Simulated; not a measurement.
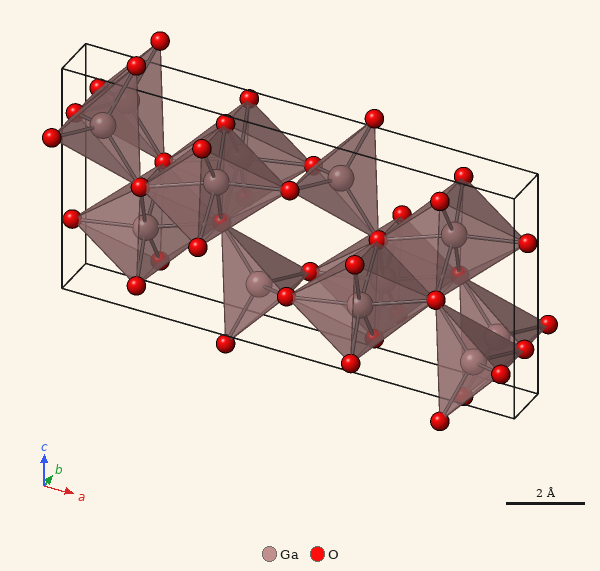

Figure 1. The input geometry (polyhedral view of the cell 2 times as large as that of the calculation, set on its symmetry axes, seen slightly off an axis; polyhedra are completed across the faces of the cell).

**Single-point calculation, with input and output: Ga₂O₃**

Ga₂O₃ (C2/m, 10 atoms in the cell), computed with DFT LDA, scalar-relativistic, plane waves, PAW, no spin polarisation.

The structure derives from a Materials Project entry. Figures and captions count atoms from 1; the log counts them from 0 in places.

Input
```yaml
crystal:
  lattice:
    - [6.14023671, -1.52378368, 0.0]
    - [6.14023671, 1.52378368, 0.0]
    - [-1.38413089, 0.0, 5.65034886]
  atoms:
    - { symbol: Ga, position: [0.3411617, 0.3411617, 0.68526966] }
    - { symbol: Ga, position: [0.6588383, 0.6588383, 0.31473034] }
    - { symbol: Ga, position: [0.9095256, 0.9095256, 0.205214] }
    - { symbol: Ga, position: [0.0904744, 0.0904744, 0.794786] }
    - { symbol: O, position: [0.50353087, 0.50353087, 0.74333591] }
    - { symbol: O, position: [0.49646913, 0.49646913, 0.25666409] }
    - { symbol: O, position: [0.82662894, 0.82662894, 0.43676984] }
    - { symbol: O, position: [0.17337106, 0.17337106, 0.56323016] }
    - { symbol: O, position: [0.16450498, 0.16450498, 0.10915408] }
    - { symbol: O, position: [0.83549502, 0.83549502, 0.89084592] }
basis:
  ecutwfc: 420
kpoints:
  mp_grid: { grid: [6, 6, 4] }
hamiltonian:
  xc: lda
scf:
  occupations: { method: gaussian, width: 0.1 }
output:
  forces: true
  stress: true
  eigenvalues: true
```

Machine: 4 threads of AMD EPYC (Zen 3), 189 GiB of memory available, shared host.

Launch command:
```bash
dft run input.yaml --threads 4 --pin off --max-ram 8192MiB --backend cpu --events-out ev --progress --plain --runs-dir out
```

Log
```
basis.fft_grid_basis auto: the FFT boxes are laid along the combinations [[1, -1, 0], [0, 1, 0], [0, 0, 1]] of the cell's own vectors, 3.048, 6.326 and 5.817 Å long. The dense box has 24×45×40 points. Along the cell's own vectors, as sized, it would have 45×45×40, 1.88 times as many. Of the 4 symmetry operations that the crystal satisfies within crystal.symmetry.tolerance (time reversal apart; of a slab, those that keep its plane) the dense box along the cell's own vectors carries 4, and the one as laid loses 2 of those. basis.fft_grid_basis: typed keeps the cell's own vectors: state it where this run's energies or levels are differenced outside the engine with another run's, or held beside a run that keeps those vectors.
Engine: dft, x86_64-unknown-linux-gnu
Pseudopotentials: kind: paw
Pseudopotential: Ga, paw, valence charge 13, recommended cutoff 420 eV (normal), Ga.paw
Pseudopotential: O, paw, valence charge 6, recommended cutoff 420 eV (normal), O.paw
Functional definition: SPW92
  exchange = slater_x
  correlation = pw_c
Crystal: 10 atoms, lattice volume = 105.734 Å³
Basis set: ecut = 420 eV, 2047 PW (Γ), FFT grids on a1−a2, a2, a3
Bands: 54, of which v1, the nominal top of the filled ones, is band 44 counted from 1 (43 counted from 0)
Symmetry: 4 space group operations
Space group: C2/m (ITA 12), of the structure as read, at distance tolerance 4.7e-5 Å
k-points: 47 of 144
Non-local potential: Ga, projectors of the file, l = 0: 2, l = 1: 2, l = 2: 3, l = 3: 1
Non-local potential: O, projectors of the file, l = 0: 2, l = 1: 2, l = 2: 1
PAW form: soft (Blöchl's): semilocal exchange-correlation on the pseudo side does not see the compensation charge
PAW frozen core: Ga, regenerated for the run's functional, and the local potential with it (the file was generated under x = pbe(κ = 0.804, μ = 0.2195149727645171), c = pbe(β = 0.06672455060314922))
PAW frozen core: O, regenerated for the run's functional, and the local potential with it (the file was generated under x = pbe(κ = 0.804, μ = 0.2195149727645171), c = pbe(β = 0.06672455060314922))
PAW one-centre angular grid: Ga, 590 points (default); XC on 64 Gauss nodes
PAW one-centre angular grid: O, 110 points (default); XC on 64 Gauss nodes
Initial density: superposition of atomic densities (neutral atoms: chi_scale 0, normalization atom), corrected by the library's trained network
Initial wavefunctions: pseudopotential atomic-orbital guess
Functional: x = slater, c = lda
SCF iter   1: F=—  HF=-18163.926340 eV  |F-HF|=—  |Δ(HF+E_count)|=         —  Δρ=1.92e-2  dr2=3.24e-1  ethr=1.77e-3  ⟨swp⟩=5.9  Hψ=9269  notcnv=0  defer=25
preconditioner: auto → Resta (q_TF=auto, 2.646 Å⁻¹)  ε∞=4.8  [insulator: Δε(μ)=2.018 eV  Ē_g=17.488 eV  σ=0.100 eV  W_gap=1.00  n_scr=34 (ndim 8)  ℏωp=33.9 eV  f_vac=0.015  D(μ)=0.00/eV (n_scr^D=0)  ε∞_Penn≈4.8]
SCF iter   2: F=—  HF=-18163.833399 eV  |F-HF|=—  |Δ(HF+E_count)|=   9.29e-2  Δρ=4.13e-3  dr2=7.31e-3  ethr=3.68e-4  ⟨swp⟩=2.0  Hψ=3842  notcnv=0  defer=189
SCF iter   3: F=—  HF=-18163.831525 eV  |F-HF|=—  |Δ(HF+E_count)|=   1.87e-3  Δρ=2.02e-3  dr2=2.31e-3  ethr=8.31e-6  ⟨swp⟩=2.5  Hψ=4197  notcnv=0  defer=95
automatic band count: iteration 3 solves 52 bands in place of 54: the levels show a gap, and the empty bands left out lie too high to hold charge; the band table lists the bands solved (type scf.n_extra_bands for more)
SCF iter   4: F=—  HF=-18163.830951 eV  |F-HF|=—  |Δ(HF+E_count)|=   5.74e-4  Δρ=5.23e-4  dr2=2.00e-4  ethr=2.62e-6  ⟨swp⟩=3.0  Hψ=4987  notcnv=0  defer=95
SCF iter   5: F=—  HF=-18163.830831 eV  |F-HF|=—  |Δ(HF+E_count)|=   1.19e-4  Δρ=1.42e-4  dr2=1.54e-5  ethr=2.28e-7  ⟨swp⟩=2.0  Hψ=4219  notcnv=0  defer=95
SCF iter   6: F=—  HF=-18163.830835 eV  |F-HF|=—  |Δ(HF+E_count)|=   3.36e-6  Δρ=3.52e-5  dr2=1.05e-6  ethr=1.75e-8  ⟨swp⟩=2.9  Hψ=4385  notcnv=0  defer=95
SCF iter   7: F=—  HF=-18163.830834 eV  |F-HF|=—  |Δ(HF+E_count)|=   8.33e-8  Δρ=1.52e-5  dr2=2.10e-7  ethr=1.14e-10  ⟨swp⟩=8.7  Hψ=10685  notcnv=0
SCF iter   8: F=-18163.830834 eV  HF=-18163.830834 eV  |F-HF|=3.42e-10  |Δ(HF+E_count)|=   5.93e-8  Δρ=3.80e-6  dr2=1.29e-8  ethr=1.14e-10  ⟨swp⟩=4.0  Hψ=8722  notcnv=0
SCF 1 converged in 8 iterations: F = -18163.830834 eV  dr2 = 1.29e-8
  greatest PAW one-centre occupation: 0.998 electrons in one spin orbital (limit 2), on the Ga atom at site 1 (counted from 0), in its partial waves of l = 2
```

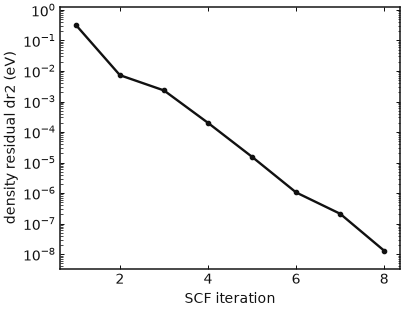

Figure 2. Convergence of the self-consistent field: density residual dr2 against the SCF iteration. The residual falls at every step.

```
SCF converged after 8 iterations
Free energy (F): -18163.830834 eV
Harris-Foulkes:  -18163.830834 eV  (|F-HF|=3.42e-10)
Internal energy: -18163.830834 eV  (E = F + TS)
E sigma→0 (E₀):  -18163.830834 eV
Fermi energy:    8.768136 eV
--- Per-component energies (eV) ---
  E_band       = -141.086398
  E_kinetic    = 1511.905804
  E_local      = -9141.239389  (includes V_loc(G=0)·N_el)
  E_nonlocal   = 2039.196460
  E_hartree    = 4087.206537
  E_xc         = -702.891413
  E_vxc        = -785.801786  (∫ρ·V_xc dr)
  E_paw        = -8571.611712  (= ΣΔE_a)
  E_vpaw       = -1939.579459  (= ΣTr[D̂ρ^β])
  E_aug_tail   = 0.014536  (compensation charges beyond the density's cutoff)
  E_ewald      = -7393.907106
  E_core_change = 7.495449  (= ΣΔE_core)
  E_smearing   = -0.000000  (= −TS)
  E_closure    = -0.000000  (closes the sum)
  Σ components = -18163.830834   (vs F -18163.830834, Δ=0.00e0)
--- Forces (eV/Å), atoms counted from 1 ---
  atom   1  Ga     0.02077780    -0.00000000     0.08784376
  atom   2  Ga    -0.02077780     0.00000000    -0.08784376
  atom   3  Ga     0.10422926     0.00000000    -0.02022941
  atom   4  Ga    -0.10422926    -0.00000000     0.02022941
  atom   5  O      0.12190657    -0.00000000     0.04561310
  atom   6  O     -0.12190657     0.00000000    -0.04561310
  atom   7  O     -0.04299350    -0.00000000    -0.01001324
  atom   8  O      0.04299350     0.00000000     0.01001324
  atom   9  O     -0.12409972    -0.00000000     0.03673485
  atom  10  O      0.12409972     0.00000000    -0.03673485
  max |Σ_I F_I| component: 6.94e-18 eV/Å
--- Stress (GPa, compression-positive) ---
       -6.179086       0.000000      -0.065680
        0.000000      -6.857681       0.000000
       -0.065681       0.000000      -6.626574
  P = ⅓ Tr σ = -6.5544 GPa (-65.544 kbar)
--- Band table (eV; the first three rows and the last of 47) ---
  k-point 0: bands = ["-11.0036", "-9.7997", "-9.7859", "-9.6952", "-9.1943", "-9.1876", "-5.3879", "-5.3543", "-5.3491", "-5.2987", "-5.1777", "-5.1682", "-5.1645", "-5.1521", "-5.0966", "-4.9770", "-4.9681", "-4.9672", "-4.9199", "-4.9136", "-4.8978", "-4.8769", "-4.8421", "-4.7311", "-4.5693", "-4.5158", "0.5684", "1.6534", "2.8541", "3.4427", "4.1143", "4.9839", "5.0630", "5.4089", "5.6400", "5.7575", "5.9885", "6.0422", "6.6867", "6.9603", "6.9688", "7.1759", "7.3752", "7.6525", "9.8685", "13.1068", "14.1429", "14.1442", "15.1965", "16.1480", "16.7468", "16.8451"]
  k-point 1: bands = ["-10.8946", "-10.0058", "-9.7930", "-9.6067", "-9.2652", "-9.1418", "-5.3711", "-5.3562", "-5.3506", "-5.2955", "-5.2644", "-5.1980", "-5.1510", "-5.1285", "-5.0870", "-4.9990", "-4.9901", "-4.9636", "-4.9597", "-4.9042", "-4.8958", "-4.8572", "-4.8403", "-4.6914", "-4.6812", "-4.3213", "0.8434", "1.9269", "2.5512", "3.4694", "4.2550", "4.9875", "5.2036", "5.2936", "5.6137", "5.6195", "5.7851", "6.0357", "6.4219", "6.7655", "6.9844", "7.0786", "7.1983", "7.4022", "10.8086", "13.2887", "13.9107", "14.3428", "15.0362", "15.9058", "16.7279", "17.1875"]
  k-point 2: bands = ["-10.7257", "-10.2369", "-9.8001", "-9.5435", "-9.2941", "-9.1473", "-5.3573", "-5.3526", "-5.3419", "-5.3278", "-5.2732", "-5.2633", "-5.1279", "-5.0927", "-5.0903", "-5.0262", "-5.0244", "-4.9768", "-4.9384", "-4.9283", "-4.8941", "-4.8390", "-4.8233", "-4.7398", "-4.6544", "-4.2157", "1.4659", "1.7082", "2.5653", "3.3326", "4.3812", "4.9415", "5.0932", "5.3850", "5.6005", "5.6220", "5.7309", "6.0515", "6.1097", "6.2360", "6.9986", "7.0098", "7.1445", "7.3681", "12.2235", "12.3595", "14.1365", "14.5940", "15.1825", "15.2138", "17.2497", "17.3047"]
  k-point 46: bands = ["-10.5936", "-10.1478", "-9.9677", "-9.6470", "-9.3607", "-9.0851", "-5.3681", "-5.3619", "-5.3605", "-5.3418", "-5.2923", "-5.2887", "-5.1651", "-5.1201", "-5.1047", "-5.0915", "-5.0265", "-5.0220", "-4.9580", "-4.9520", "-4.8923", "-4.8746", "-4.8372", "-4.7947", "-4.2411", "-4.0555", "1.8900", "2.1741", "2.3832", "2.9302", "3.9866", "4.4673", "4.6911", "4.9509", "5.2317", "5.4872", "5.8250", "6.4005", "6.7443", "6.9303", "6.9985", "7.0322", "7.0555", "7.6672", "12.6293", "12.7605", "13.6617", "13.9496", "14.3965", "15.0187", "17.1407", "17.5691"]
```

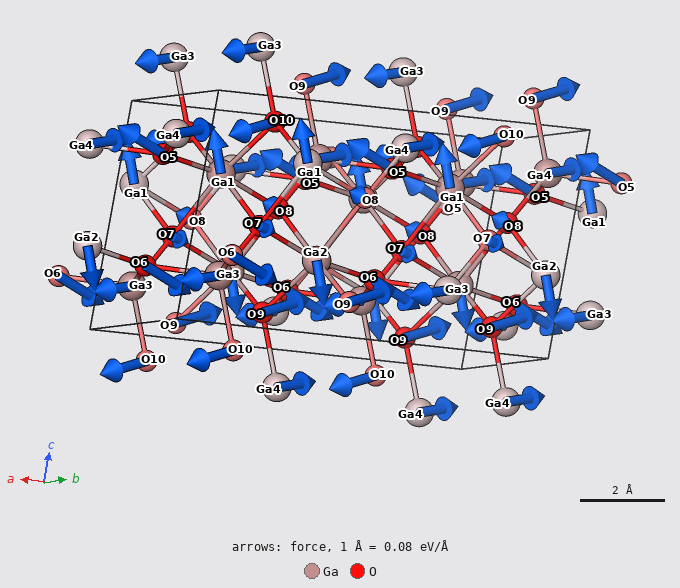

Figure 3. Forces on the atoms as blue arrows (ball-and-stick view of the cell 2 times as large as that of the calculation, set on its symmetry axes, seen at an oblique angle; neighbours outside the cell are drawn fainter; atoms are numbered from 1 in the order of the input). The largest act on O5, O6, O9, O10 (0.13 eV/Å); Ga3, Ga4 (0.11 eV/Å); Ga1, Ga2 (0.09 eV/Å); O7, O8 (0.04 eV/Å). The geometry is not a stationary point of this energy.

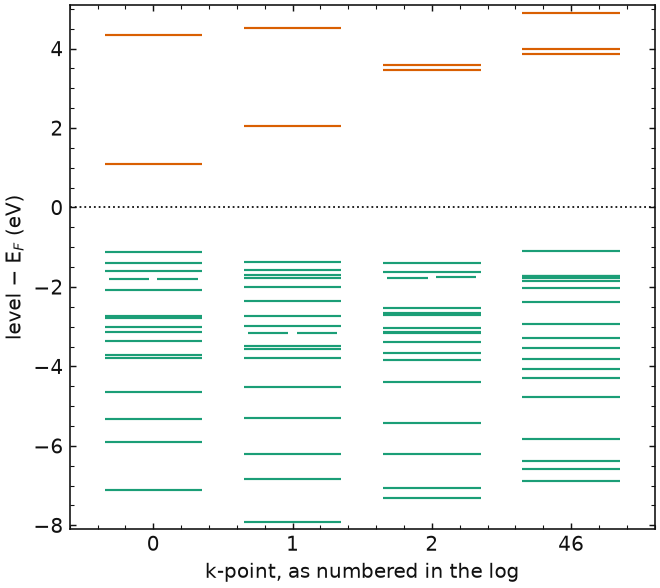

Figure 4. Kohn–Sham levels near the Fermi level (dotted) at the few k-points that the log prints; levels within 0.02 eV of each other stand side by side. Among these points the highest filled and lowest empty levels are 2.20 eV apart, which is the gap on the mesh.

Results in brief

```json
{"quantity": "outcome", "value": "converged"}
{"quantity": "space group (tolerance 0.01 Å)", "value": "C2/m (12)"}
{"quantity": "electrons treated", "value": "88"}
{"quantity": "free energy", "value": "−18163.8308 eV"}
{"quantity": "Fermi energy", "value": "8.768 eV"}
{"quantity": "gap on the k-point mesh", "value": "2.20 eV"}
{"quantity": "pressure", "value": "−6.55 GPa"}
{"quantity": "largest force (length of the vector)", "value": "0.130 eV/Å"}
{"quantity": "wall time", "value": "12 s (CPU time 30 s)"}
{"quantity": "peak memory", "value": "0.56 GiB"}
```

Remarks

The cell is under a tension of 6.6 GPa at this level, so it is not at its equilibrium volume.
